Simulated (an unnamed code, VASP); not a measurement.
# Cross-check of MnAu2 between VASP and the unnamed code

Wanted: the spread between two codes on one cell, functional and k mesh. The cell comes out of the VASP series on this material, whose earlier steps may have relaxed, scaled or displaced it; both programs get it as it stands.

Calculated with the unnamed code; plane waves, with VASP 6.6.1 beside it; relaxation of cell and atoms at PBE.

## Step 1: Starting point

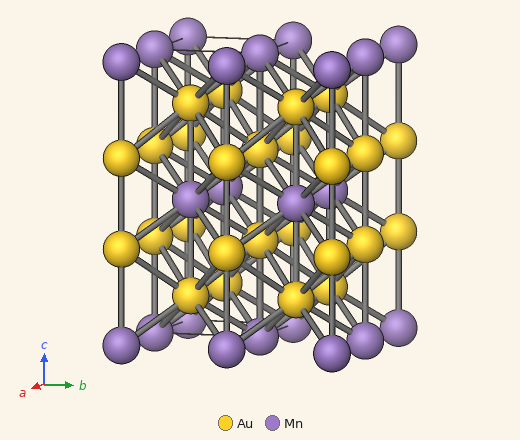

Start, viewed slightly off an axis; gold yellow, manganese light purple. 2×2×1 cells are drawn. This picture shows the conventional cell, with its axes. Some periodic images of atoms are drawn too.

Coordinates:

```xyz
3
Lattice="-1.6975 1.6975 4.3886 1.6975 -1.6975 4.3886 1.6975 1.6975 -4.3886" Properties=species:S:1:pos:R:3 pbc="T T T"
Au    0.0000    0.0000    2.9813
Au    0.0000    0.0000    5.7959
Mn    0.0000    0.0000    0.0000
```

## Step 2: VASP: relaxation of cell and atoms, PBE

The relaxed volume is the usual yardstick between codes: its relative difference is about their pressure difference at one cell divided by the bulk modulus.

Lines of VASP's logs that name or quote its potential files are left out.

File INCAR:

```
SYSTEM = MnAu2
PREC = Accurate
ENCUT = 450
EDIFF = 1E-06
NELM = 100
ISMEAR = 1
SIGMA = 0.15
LREAL = .FALSE.
ALGO = Normal
GGA = PE
NBANDS = 28
ISPIN = 2
MAGMOM = 0 0 4
LASPH = .TRUE.
LMAXMIX = 4
LORBIT = 11
LWAVE = .FALSE.
LCHARG = .FALSE.
KPAR = 4
IBRION = 2
NSW = 50
ISIF = 3
EDIFFG = -0.006
```

File POSCAR:

```
MnAu2
1.0
   -1.6975475654      1.6975475654      4.3886081038
    1.6975475654     -1.6975475654      4.3886081038
    1.6975475654      1.6975475654     -4.3886081038
Au Mn
2 1
Direct
    0.3396681442      0.3396681442      0.0000000000
    0.6603318558      0.6603318558      0.0000000000
    0.0000000000      0.0000000000      0.0000000000
```

File KPOINTS:

```
Automatic mesh
0
Gamma
14 14 14
0 0 0
```

PAW data sets: Au and Mn_pv (PBE family, release 64).

The run is started by

```sh
$ mpirun -np 4 vasp_std
```

Numbers of over 12 decimals in the logs are rounded to 6 here.

The program printed:

```text
[banner, memory and clock lines left out]
running    4 mpi-ranks, on    1 nodes
 distrk:  each k-point on    1 cores,    4 groups
 distr:  one band on    1 cores,    1 groups

 POSCAR found type information on POSCAR AuMn
 POSCAR found :  2 types and       3 ions
 LDA part: xc-table for (Slater+PW92), standard interpolation
 POSCAR, INCAR and KPOINTS ok, starting setup
 FFT: planning ... GRIDC
 FFT: planning ... GRID_SOFT
 FFT: planning ... GRID
 WAVECAR not read
 entering main loop
       N       E                     dE             d eps       ncg     rms          rms(c)
DAV:   1     0.274208832827E+03    0.27421E+03   -0.16855E+04 27912   0.120E+03
DAV:   2    -0.661043980806E+01   -0.28082E+03   -0.26374E+03 27900   0.333E+02
DAV:   3    -0.169594840522E+02   -0.10349E+02   -0.10199E+02 30420   0.717E+01
DAV:   4    -0.170671383102E+02   -0.10765E+00   -0.10760E+00 30504   0.716E+00
DAV:   5    -0.170691722673E+02   -0.20340E-02   -0.20339E-02 29548   0.988E-01    0.141E+01
DAV:   6    -0.161050289923E+02    0.96414E+00   -0.53382E+00 29276   0.259E+01    0.106E+01
DAV:   7    -0.158942206031E+02    0.21081E+00   -0.15078E+00 29404   0.250E+01    0.780E+00
DAV:   8    -0.157879913033E+02    0.10623E+00   -0.23839E-01 29436   0.543E+00    0.380E+00
DAV:   9    -0.157806748892E+02    0.73164E-02   -0.34963E-02 31504   0.242E+00    0.161E+00
DAV:  10    -0.157812852712E+02   -0.61038E-03   -0.12049E-02 29340   0.109E+00    0.183E-01
DAV:  11    -0.157813740336E+02   -0.88762E-04   -0.10027E-03 29304   0.342E-01    0.625E-02
DAV:  12    -0.157813880978E+02   -0.14064E-04   -0.13712E-04 29776   0.792E-02    0.398E-02
DAV:  13    -0.157813917123E+02   -0.36145E-05   -0.92123E-06 30048   0.216E-02    0.124E-02
DAV:  14    -0.157813914053E+02    0.30698E-06   -0.11995E-06 19872   0.856E-03
   1 F= -.15781391E+02 E0= -.15781471E+02  d E =-.157814E+02  mag=     4.0502
 curvature:   0.00 expect dE= 0.000E+00 dE for cont linesearch  0.000E+00
 trial: gam= 0.00000 g(F)=  0.349E-07 g(S)=  0.686E-05 ort = 0.000E+00 (trialstep = 0.100E+01)
 search vector abs. value=  0.690E-05
 bond charge predicted
       N       E                     dE             d eps       ncg     rms          rms(c)
DAV:   1    -0.157815134050E+02   -0.12169E-03   -0.19303E-03 29560   0.386E-01    0.900E-02
DAV:   2    -0.157814160278E+02    0.97377E-04   -0.35144E-04 29424   0.230E-01    0.826E-02
DAV:   3    -0.157814000304E+02    0.15997E-04   -0.52031E-05 29372   0.122E-01    0.297E-02
DAV:   4    -0.157813974469E+02    0.25836E-05   -0.61967E-06 29428   0.258E-02    0.136E-02
DAV:   5    -0.157813965129E+02    0.93400E-06   -0.83869E-07 18304   0.923E-03
   2 F= -.15781397E+02 E0= -.15781477E+02  d E =-.510757E-05  mag=     4.0510
 trial-energy change:   -0.000005  1 .order   -0.000003   -0.000007   -0.000000
 step:   1.0127(harm=  1.0127)  dis= 0.00003  next Energy=   -15.781395 (dE=-0.349E-05)
 reached required accuracy - stopping structural energy minimisation
```

From OUTCAR (step 2):

```text
ion  position               nearest neighbor table
   1  0.340  0.340  0.000-   3 2.78   3 2.78   3 2.78   3 2.78   2 2.81   2 2.87   2 2.87   2 2.87
                             2 2.87   3 2.98
   2  0.660  0.660  0.000-   3 2.78   3 2.78   3 2.78   3 2.78   1 2.81   1 2.87   1 2.87   1 2.87
                             1 2.87   3 2.98
   3  0.000  0.000  0.000-   2 2.78   2 2.78   2 2.78   1 2.78   2 2.78   1 2.78   1 2.78   1 2.78
                             1 2.98   2 2.98

  LATTYP: Found a body centered tetragonal cell.
 ALAT       =     3.3950951308
 C/A-ratio  =     2.5852637023

 Subroutine GETGRP returns: Found 16 space group operations
 (whereof 16 operations were pure point group operations)

The static configuration has the point symmetry D_4h.

 Found    244 irreducible k-points:

   k-points           NKPTS =    244   k-points in BZ     NKDIM =    244   number of bands    NBANDS=     28

   dimension x,y,z NGX =    36 NGY =   36 NGZ =   36
   dimension x,y,z NGXF=    72 NGYF=   72 NGZF=   72

   ENCUT  =  450.0 eV  33.07 Ry    5.75 a.u.   8.65  8.65  8.65*2*pi/ulx,y,z

   NELECT =      35.0000    total number of electrons

 k-points in reciprocal lattice and weights: Automatic mesh
   0.00000000  0.00000000  0.00000000       0.000
   0.07142857 -0.00000000  0.00000000       0.003
   0.14285714  0.00000000  0.00000000       0.003
   0.21428571 -0.00000000  0.00000000       0.003
   0.28571429  0.00000000  0.00000000       0.003
   0.35714286 -0.00000000  0.00000000       0.003
   0.42857143 -0.00000000  0.00000000       0.003
   0.50000000 -0.00000000  0.00000000       0.001
   0.07142857  0.07142857  0.00000000       0.003
[...]
-0.42857143 -0.42857143  0.42857143       0.001
   0.50000000  0.50000000  0.50000000       0.000

 average (electrostatic) potential at core
       1 -65.2547       2 -65.2547       3 -66.2319

 E-fermi :   8.6125

 spin component 1
 k-point     1 :       0.0000    0.0000    0.0000
  band No.  band energies     occupation
    ...
     15       5.6890      1.00000
     16       6.0936      1.00000
     17       6.0936      1.00000
     18       6.4971      1.00000
     19       6.8764      1.00000
     20      10.7536     -0.00000
     21      11.0071     -0.00000
     22      17.6778      0.00000
     23      17.6778      0.00000
     24      17.8438      0.00000
    ...

 k-point     2 :       0.0714   -0.0000    0.0000
  band No.  band energies     occupation
    ...
     15       5.6777      1.00000
     16       6.0886      1.00000
     17       6.3213      1.00000
     18       6.4853      1.00000
     19       6.9348      1.00000
     20      10.4465     -0.00000
     21      11.5119     -0.00000
     22      16.2629      0.00000
     23      17.0849      0.00000
     24      17.3552      0.00000
    ...

 k-point     3 :       0.1429    0.0000    0.0000
  band No.  band energies     occupation
    ...
     15       5.7378      1.00000
     16       6.0771      1.00000
     17       6.4561      1.00000
     18       6.6174      1.00000
     19       7.0783      1.00000
     20      10.1553     -0.00000
     21      12.3386      0.00000
     22      14.3811      0.00000
     23      15.8918      0.00000
     24      17.1608      0.00000
    ...

 k-point     4 :       0.2143   -0.0000    0.0000
  band No.  band energies     occupation
    ...
     15       5.8239      1.00000
     16       6.0858      1.00000
     17       6.4228      1.00000
     18       6.8514      1.00000
     19       7.2103      1.00000
     20       9.8704     -0.00000
     21      12.5062      0.00000
     22      13.3403      0.00000
     23      14.9003      0.00000
     24      17.2229      0.00000
    ...

 k-point     5 :       0.2857    0.0000    0.0000
  band No.  band energies     occupation
    ...
     15       5.8914      1.00000
     16       6.1916      1.00000
     17       6.3958      1.00000
     18       7.0314      1.00000
     19       7.2354      1.00000
     20       9.4753     -0.00000
     21      10.8188     -0.00000
     22      13.6010      0.00000
     23      15.0225      0.00000
     24      17.5791      0.00000
    ...

 k-point     6 :       0.3571   -0.0000    0.0000
  band No.  band energies     occupation
    ...
     15       5.9447      1.00000
     16       6.3746      1.00000
     17       6.4205      1.00000
     18       7.1063      1.00000
     19       7.1879      1.00000
     20       8.8067     -0.03477
     21       9.4448     -0.00000
     22      13.1452      0.00000
     23      16.2973      0.00000
     24      18.2210      0.00000
    ...

  Total       -0.0151273     -0.0151273      0.0054657      0.0000000      0.0000000      0.0000000
  in kB       -0.4789055     -0.4789055      0.1730355      0.0000000      0.0000000      0.0000000
  external PRESSURE =      -0.2615919 kB  Pullay stress =       0.0000000 kB

  energy-cutoff  :      450.00
  volume of cell :       50.61
      direct lattice vectors                 reciprocal lattice vectors
    -1.697646865  1.697646865  4.390019863     0.000000000  0.294525328  0.113894701
     1.697646865 -1.697646865  4.390019863     0.294525328  0.000000000  0.113894701
     1.697646865  1.697646865 -4.390019863     0.294525328  0.294525328  0.000000000

 POSITION                                       TOTAL-FORCE (eV/Angst)
 -----------------------------------------------------------------------------------
      1.69765      1.69765     -1.40769        -0.000000     -0.000000      0.001690
      0.00000      0.00000      5.79771         0.000000      0.000000     -0.001690
      1.69765      1.69765     -4.39002         0.000000      0.000000      0.000000
 -----------------------------------------------------------------------------------
    total drift:                               -0.000000     -0.000000      0.000000

  FREE ENERGIE OF THE ION-ELECTRON SYSTEM (eV)
  ---------------------------------------------------
  free  energy   TOTEN  =       -15.7813965129 eV

  energy  without entropy=      -15.7816389897  energy(sigma->0) =      -15.78147734

 reached required accuracy - stopping structural energy minimisation

 total charge
# of ion       s       p       d       tot
------------------------------------------
    1        0.620   0.382   8.691   9.693
    2        0.620   0.382   8.691   9.693
    3        0.259   6.199   4.939  11.397
--------------------------------------------------
tot          1.498   6.963  22.322  30.783

 magnetization (x)
# of ion       s       p       d       tot
------------------------------------------
    1       -0.035  -0.026   0.093   0.031
    2       -0.035  -0.026   0.093   0.031
    3        0.029   0.017   3.839   3.884
--------------------------------------------------
tot         -0.042  -0.036   4.024   3.946

[... 6 further parts left out ...]
```

CONTCAR:

```
MnAu2
   1.00000000000000
    -1.6976468654234340    1.6976468654234340    4.3900198629945546
     1.6976468654234340   -1.6976468654234340    4.3900198629945546
     1.6976468654234340    1.6976468654234340   -4.3900198629945546
  Au              Mn
     2     1
Direct
     0.3396714512544839    0.3396714512544839    1.0000000000000000
     0.6603285487455161    0.6603285487455161    0.0000000000000000
     0.0000000000000000    0.0000000000000000    1.0000000000000000
```

(Continued in part 2 of 2.)

[Lines on the potential files, build, host, timing and source positions are cut from VASP's logs without a mark.]

[Logs are printed without paths, hosts, clocks, repeated set-up lines and the standing remarks that a program may print on its own settings, such as how far it seeks lower states.]

[Hosts, paths, dates, database ids (printed as entryN), source tags and the programs' standing remarks are cut or masked in the printed files.]
